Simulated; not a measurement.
## Geometry relaxation of InP (part 1 of 2)

- system: InP (Fm-3m, 2 atoms in the cell)
- method: DFT PBE+D3(BJ), scalar-relativistic, plane waves, PAW, no spin polarisation

The structure derives from an entry of the Crystallography Open Database. Figures and captions count atoms from 1; the log counts them from 0 in places.

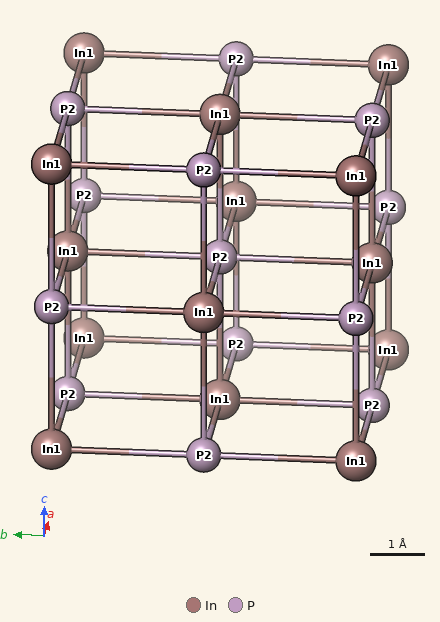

**Figure 1.** The structure as given in the input (ball-and-stick view of the cell 4 times as large as that of the calculation, set on its symmetry axes, seen at an oblique angle; atoms are numbered from 1 in the order of the input). An atom can appear more than once, as a periodic image.

**Input**
```yaml
crystal:
  lattice:
    - [0.0, 2.855, 2.855]
    - [2.855, 0.0, 2.855]
    - [2.855, 2.855, 0.0]
  atoms:
    - { symbol: In, position: [0.0, 0.0, 0.0] }
    - { symbol: P, position: [0.5, 0.5, 0.5] }
basis:
  ecutwfc: 420
kpoints:
  mp_grid: { grid: [12, 12, 12] }
hamiltonian:
  xc: pbe
  dispersion: d3bj
scf:
  occupations: { method: gaussian, width: 0.1 }
output:
  forces: true
  stress: true
  eigenvalues: true
  write_density: true
  write_potential: true
  elf: true
  volumetric_format: npy
relax:
  adjacent_minimum: "off"
  f_tol: 0.005
  max_steps: 80
  cell: { stress_tol: 0.05 }
```

Hardware: 4 threads of Arm Neoverse V2, 24 GiB of memory available, shared host.

Command:
```bash
dft run input.yaml --threads 4 --pin off --max-ram 10240MiB --backend cpu --events-out ev --progress --plain --runs-dir out
```

**What the program printed**
```
Engine: dft, aarch64-unknown-linux-gnu
Pseudopotentials: kind: paw
Pseudopotential: In, paw, valence charge 13, recommended cutoff 420 eV (normal), In.paw
Pseudopotential: P, paw, valence charge 5, recommended cutoff 420 eV (normal), P.paw
Functional definition: PBE
  parameter kappa = 0.804
  parameter beta = 0.06672455060314922
  exchange = pbe_x(kappa = kappa, mu = beta*pi^2/3)
  correlation = pbe_c(beta = beta)
Crystal: 2 atoms, lattice volume = 46.542 Å³
Basis set: ecut = 420 eV, 941 PW (Γ), exchange–correlation on 54×54×54 points (8 copies of the dense FFT grid, shifted against one another)
Bands: 13, of which v1, the nominal top of the filled ones, is band 9 counted from 1 (8 counted from 0)
Symmetry: 48 space group operations
Space group: Fm-3m (ITA 225), of the structure as read, at distance tolerance 3.6e-5 Å
k-points: 72 of 1728
Non-local potential: In, projectors of the file, l = 0: 2, l = 1: 2, l = 2: 2, l = 3: 2
Non-local potential: P, projectors of the file, l = 0: 2, l = 1: 2, l = 2: 2
PAW form: soft (Blöchl's): semilocal exchange-correlation on the pseudo side does not see the compensation charge
PAW one-centre angular grid: In, 590 points (default); XC on 64 Gauss nodes
PAW one-centre angular grid: P, 110 points (default); XC on 64 Gauss nodes
Initial density: superposition of atomic densities (neutral atoms: chi_scale 0, normalization atom), corrected by the library's trained network
Initial wavefunctions: pseudopotential atomic-orbital guess
Functional: x = pbe(κ = 0.804, μ = 0.2195149727645171), c = pbe(β = 0.06672455060314922)
SCF iter   1: F=—  HF=-6354.128290 eV  |F-HF|=—  |Δ(HF+E_count)|=         —  Δρ=2.23e-3  dr2=4.96e-3  ethr=1.77e-3  ⟨swp⟩=6.0  Hψ=5755  notcnv=0
preconditioner: auto → Kerker (q_TF=auto, 2.329 Å⁻¹)  [metal: Δε(μ)=0.013 eV  Ē_g=14.382 eV  σ=0.100 eV  W_gap=0.07  n_scr=14 (ndim 8)  ℏωp=23.1 eV  f_vac=0.000  D(μ)=1.26/eV (n_scr^D=14)]
SCF iter   2: F=—  HF=-6354.126114 eV  |F-HF|=—  |Δ(HF+E_count)|=   2.18e-3  Δρ=1.28e-3  dr2=1.46e-3  ethr=2.75e-5  ⟨swp⟩=2.9  Hψ=2225  notcnv=0
SCF iter   3: F=—  HF=-6354.125818 eV  |F-HF|=—  |Δ(HF+E_count)|=   2.96e-4  Δρ=4.77e-4  dr2=8.51e-5  ethr=8.10e-6  ⟨swp⟩=2.5  Hψ=1422  notcnv=0
SCF iter   4: F=—  HF=-6354.125819 eV  |F-HF|=—  |Δ(HF+E_count)|=   7.23e-7  Δρ=2.32e-4  dr2=1.78e-5  ethr=4.73e-7  ⟨swp⟩=2.7  Hψ=1628  notcnv=0
SCF iter   5: F=—  HF=-6354.125830 eV  |F-HF|=—  |Δ(HF+E_count)|=   1.10e-5  Δρ=9.19e-5  dr2=3.16e-6  ethr=9.90e-8  ⟨swp⟩=2.0  Hψ=1562  notcnv=0
SCF iter   6: F=—  HF=-6354.125829 eV  |F-HF|=—  |Δ(HF+E_count)|=   4.04e-7  Δρ=1.94e-5  dr2=1.89e-7  ethr=1.75e-8  ⟨swp⟩=2.1  Hψ=1607  notcnv=0
SCF iter   7: F=-6354.125829 eV  HF=-6354.125829 eV  |F-HF|=9.09e-12  |Δ(HF+E_count)|=   1.72e-8  Δρ=2.11e-6  dr2=2.47e-9  ethr=5.56e-10  ⟨swp⟩=10.5  Hψ=6761  notcnv=0
SCF 1 converged in 7 iterations: F = -6354.125829 eV  dr2 = 2.47e-9
  greatest PAW one-centre occupation: 0.982 electrons in one spin orbital (limit 2), on the In atom at site 0 (counted from 0), in its partial waves of l = 2
relax step   1: F+E_penalty+E_count = -6354.12582944 eV  Δ(F+E_penalty+E_count) = +0.000e0 eV  max|allowed force component| = 2.219e-30 eV/Å  Δτ_max = 0.0000 Å  P = -7.821 GPa  Ω = 46.542 Å³  (7 SCF iters, dr2 threshold 1.00e-7 eV, accepted)
Crystal: 2 atoms, lattice volume = 40.062 Å³
Basis set: ecut = 420 eV, 749 PW (Γ), exchange–correlation on 54×54×54 points (8 copies of the dense FFT grid, shifted against one another)
Initial density: handed on by an earlier stage of this run
Initial wavefunctions: those handed on with the density
iter 1 solved again at ethr=1.75e-4 eV; its pass at ethr=3.10e-3 eV (dr2=3.16e-2 eV) is discarded
SCF iter   1: F=—  HF=-6354.292301 eV  |F-HF|=—  |Δ(HF+E_count)|=         —  Δρ=6.73e-3  dr2=3.14e-2  ethr=1.75e-4  ⟨swp⟩=1.5  Hψ=7420  notcnv=0
preconditioner: auto → none  [insulator: Δε(μ)=0.105 eV  Ē_g=14.961 eV  σ=0.100 eV  W_gap=0.51  n_scr=14 (ndim 8)  ℏωp=24.9 eV  f_vac=0.000  D(μ)=0.65/eV (n_scr^D=0)  ε∞_Penn≈3.8]
SCF iter   2: F=—  HF=-6354.283591 eV  |F-HF|=—  |Δ(HF+E_count)|=   8.71e-3  Δρ=2.40e-3  dr2=1.96e-3  ethr=1.75e-4  ⟨swp⟩=2.0  Hψ=1483  notcnv=0
SCF iter   3: F=—  HF=-6354.283321 eV  |F-HF|=—  |Δ(HF+E_count)|=   2.70e-4  Δρ=1.01e-3  dr2=2.85e-4  ethr=1.09e-5  ⟨swp⟩=2.3  Hψ=1499  notcnv=0
SCF iter   4: F=—  HF=-6354.283428 eV  |F-HF|=—  |Δ(HF+E_count)|=   1.06e-4  Δρ=3.07e-4  dr2=2.56e-5  ethr=1.58e-6  ⟨swp⟩=1.9  Hψ=1076  notcnv=0
SCF iter   5: F=—  HF=-6354.283436 eV  |F-HF|=—  |Δ(HF+E_count)|=   8.25e-6  Δρ=2.60e-5  dr2=2.24e-7  ethr=1.42e-7  ⟨swp⟩=2.8  Hψ=1631  notcnv=0
SCF iter   6: F=-6354.283436 eV  HF=-6354.283436 eV  |F-HF|=1.76e-9  |Δ(HF+E_count)|=   2.61e-7  Δρ=3.45e-6  dr2=4.13e-9  ethr=1.11e-9  ⟨swp⟩=11.9  Hψ=7196  notcnv=0
SCF 2 converged in 6 iterations: F = -6354.283436 eV  dr2 = 4.13e-9
relax step   2: F+E_penalty+E_count = -6354.28343604 eV  Δ(F+E_penalty+E_count) = -1.576e-1 eV  max|allowed force component| = 7.231e-30 eV/Å  Δτ_max = 0.0000 Å  P = +1.611 GPa  Ω = 40.062 Å³  energy of the carried Pulay correction = +1.624e-3 eV  (6 SCF iters, dr2 threshold 2.00e-7 eV, accepted)
Crystal: 2 atoms, lattice volume = 41.037 Å³
Basis set: ecut = 420 eV, 821 PW (Γ), exchange–correlation on 54×54×54 points (8 copies of the dense FFT grid, shifted against one another)
iter 1 solved again at ethr=5.75e-6 eV; its pass at ethr=3.10e-3 eV (dr2=1.04e-3 eV) is discarded
SCF iter   1: F=—  HF=-6354.286862 eV  |F-HF|=—  |Δ(HF+E_count)|=         —  Δρ=1.18e-3  dr2=1.02e-3  ethr=5.75e-6  ⟨swp⟩=2.0  Hψ=6887  notcnv=0
preconditioner: auto → Kerker (q_TF=auto, 2.378 Å⁻¹)  [metal: Δε(μ)=0.082 eV  Ē_g=14.925 eV  σ=0.100 eV  W_gap=0.43  n_scr=14 (ndim 8)  ℏωp=24.6 eV  f_vac=0.000  D(μ)=0.81/eV (n_scr^D=0)]
SCF iter   2: F=—  HF=-6354.286632 eV  |F-HF|=—  |Δ(HF+E_count)|=   2.30e-4  Δρ=6.33e-4  dr2=2.77e-4  ethr=5.69e-6  ⟨swp⟩=1.1  Hψ=941  notcnv=0
SCF iter   3: F=—  HF=-6354.286580 eV  |F-HF|=—  |Δ(HF+E_count)|=   5.21e-5  Δρ=1.29e-4  dr2=6.47e-6  ethr=1.54e-6  ⟨swp⟩=2.0  Hψ=1202  notcnv=0
SCF iter   4: F=—  HF=-6354.286583 eV  |F-HF|=—  |Δ(HF+E_count)|=   3.55e-6  Δρ=3.18e-5  dr2=5.20e-7  ethr=3.59e-8  ⟨swp⟩=2.0  Hψ=1241  notcnv=0
SCF iter   5: F=-6354.286584 eV  HF=-6354.286584 eV  |F-HF|=3.08e-8  |Δ(HF+E_count)|=   4.55e-7  Δρ=9.38e-6  dr2=4.83e-8  ethr=1.11e-9  ⟨swp⟩=11.5  Hψ=7240  notcnv=0
SCF 3 converged in 5 iterations: F = -6354.286584 eV  dr2 = 4.83e-8
relax step   3: F+E_penalty+E_count = -6354.28658362 eV  Δ(F+E_penalty+E_count) = -3.148e-3 eV  max|allowed force component| = 2.284e-30 eV/Å  Δτ_max = 0.0000 Å  P = -0.444 GPa  Ω = 41.037 Å³  energy of the carried Pulay correction = +1.364e-3 eV  (5 SCF iters, dr2 threshold 2.00e-7 eV, accepted)
Crystal: 2 atoms, lattice volume = 40.823 Å³
iter 1 solved again at ethr=2.85e-7 eV; its pass at ethr=3.10e-3 eV (dr2=5.13e-5 eV) is discarded
SCF iter   1: F=—  HF=-6354.286961 eV  |F-HF|=—  |Δ(HF+E_count)|=         —  Δρ=2.53e-4  dr2=4.69e-5  ethr=2.85e-7  ⟨swp⟩=2.9  Hψ=6510  notcnv=0
preconditioner: auto → Kerker (q_TF=auto, 2.380 Å⁻¹)  [metal: Δε(μ)=0.061 eV  Ē_g=14.936 eV  σ=0.100 eV  W_gap=0.32  n_scr=14 (ndim 8)  ℏωp=24.7 eV  f_vac=0.000  D(μ)=0.78/eV (n_scr^D=0)]
SCF iter   2: F=—  HF=-6354.286952 eV  |F-HF|=—  |Δ(HF+E_count)|=   9.33e-6  Δρ=1.35e-4  dr2=1.22e-5  ethr=2.61e-7  ⟨swp⟩=1.1  Hψ=946  notcnv=0
SCF iter   3: F=—  HF=-6354.286949 eV  |F-HF|=—  |Δ(HF+E_count)|=   2.70e-6  Δρ=2.71e-5  dr2=3.23e-7  ethr=6.78e-8  ⟨swp⟩=2.0  Hψ=1131  notcnv=0
SCF iter   4: F=-6354.286949 eV  HF=-6354.286949 eV  |F-HF|=1.23e-8  |Δ(HF+E_count)|=   1.26e-7  Δρ=6.81e-6  dr2=2.17e-8  ethr=1.11e-9  ⟨swp⟩=11.7  Hψ=7140  notcnv=0
SCF 4 converged in 4 iterations: F = -6354.286949 eV  dr2 = 2.17e-8
relax step   4: F+E_penalty+E_count = -6354.28694928 eV  Δ(F+E_penalty+E_count) = -3.657e-4 eV  max|allowed force component| = 1.118e-30 eV/Å  Δτ_max = 0.0000 Å  P = -0.016 GPa  Ω = 40.823 Å³  energy of the carried Pulay correction = +1.421e-3 eV  (4 SCF iters, dr2 threshold 2.00e-7 eV, accepted)
Initial wavefunctions: pseudopotential atomic-orbital guess (no wavefunctions were taken with the density)
iter 1 solved again at ethr=9.63e-7 eV; its pass at ethr=3.10e-3 eV (dr2=1.73e-4 eV) is discarded
SCF iter   1: F=—  HF=-6354.285658 eV  |F-HF|=—  |Δ(HF+E_count)|=         —  Δρ=1.97e-4  dr2=2.71e-6  ethr=9.63e-7  ⟨swp⟩=2.9  Hψ=8166  notcnv=0
preconditioner: auto → Kerker (q_TF=auto, 2.380 Å⁻¹)  [metal: Δε(μ)=0.064 eV  Ē_g=14.938 eV  σ=0.100 eV  W_gap=0.34  n_scr=14 (ndim 8)  ℏωp=24.7 eV  f_vac=0.000  D(μ)=0.78/eV (n_scr^D=0)]
SCF iter   2: F=—  HF=-6354.285661 eV  |F-HF|=—  |Δ(HF+E_count)|=   3.08e-6  Δρ=9.84e-5  dr2=6.47e-7  ethr=1.51e-8  ⟨swp⟩=2.1  Hψ=1560  notcnv=0
SCF iter   3: F=—  HF=-6354.285661 eV  |F-HF|=—  |Δ(HF+E_count)|=   4.79e-9  Δρ=2.03e-5  dr2=5.86e-8  ethr=3.59e-9  ⟨swp⟩=2.1  Hψ=1560  notcnv=0
SCF iter   4: F=—  HF=-6354.285661 eV  |F-HF|=—  |Δ(HF+E_count)|=   2.09e-8  Δρ=1.19e-6  dr2=2.02e-10  ethr=3.25e-10  ⟨swp⟩=2.6  Hψ=1604  notcnv=0
SCF iter   5: F=—  HF=-6354.285661 eV  |F-HF|=—  |Δ(HF+E_count)|=  4.91e-10  Δρ=3.49e-7  dr2=2.39e-11  ethr=1.00e-12  ⟨swp⟩=8.4  Hψ=5340  notcnv=0
SCF iter   6: F=-6354.285661 eV  HF=-6354.285661 eV  |F-HF|=3.64e-12  |Δ(HF+E_count)|=  4.64e-11  Δρ=5.83e-8  dr2=1.23e-12  ethr=1.00e-12  ⟨swp⟩=5.9  Hψ=3611  notcnv=0
SCF 5 converged in 6 iterations: F = -6354.285661 eV  dr2 = 1.23e-12
relax step   5: F+E_penalty+E_count = -6354.28566108 eV  Δ(F+E_penalty+E_count) = +1.288e-3 eV  max|allowed force component| = 1.643e-30 eV/Å  Δτ_max = 0.0000 Å  P = -0.024 GPa  Ω = 40.823 Å³  stress off target by 2.38e-2 GPa  SCF on the basis re-selected at this cell (its energy is not comparable with the rows above)  (6 SCF iters)
```

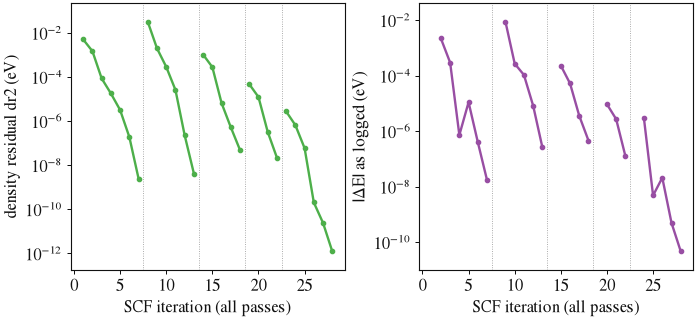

**Figure 2.** Convergence of the self-consistent field: density residual dr2 and size of the energy change against the SCF iteration. The dotted lines part the SCF passes of the relaxation: geometry steps, rejected trials and re-solves on a re-selected basis. The 5 passes take 4 to 7 iterations each, 28 in all.
